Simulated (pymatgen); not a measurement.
# K₃ScF₆: powder lines when the lattice is scaled

K₃ScF₆ (space group Fm3̄m, No. 225), with a = 8.953 Å (computed by DFT). Kinematic patterns for Ag Kα radiation (0.5609 Å), computed for this cell and for copies with all axes scaled by −1.0 % and +1.0 %.

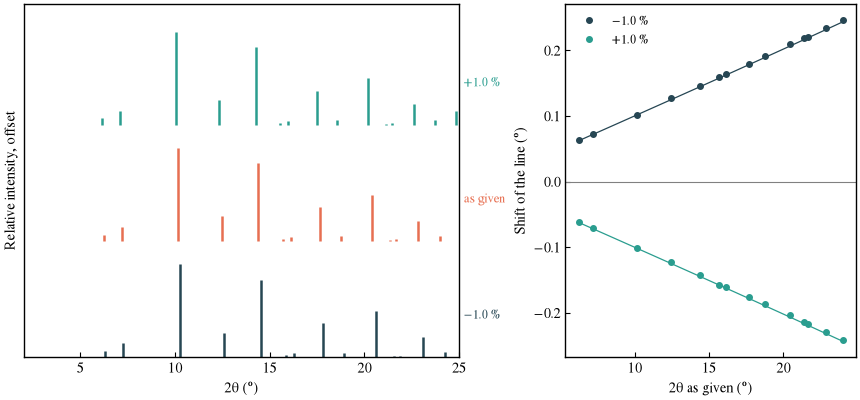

When every axis shrinks by 1.0 %, (111) at 6.22° moves by 0.06° and (622) at 23.98° by 0.25°. Differentiating Bragg's law gives Δ(2θ) = −2 tan θ · Δd/d (the curves on the right), so the same strain shifts lines at high angles most. That's why lattice constants are best taken from them. The run says nothing on whether this crystal structure is the stable one.

Wall times of the underlying runs (pymatgen, X-ray powder pattern, K3ScF6): 3 runs, 2 to 2.1 s each, on 1 thread of Arm Neoverse V1, shared host.
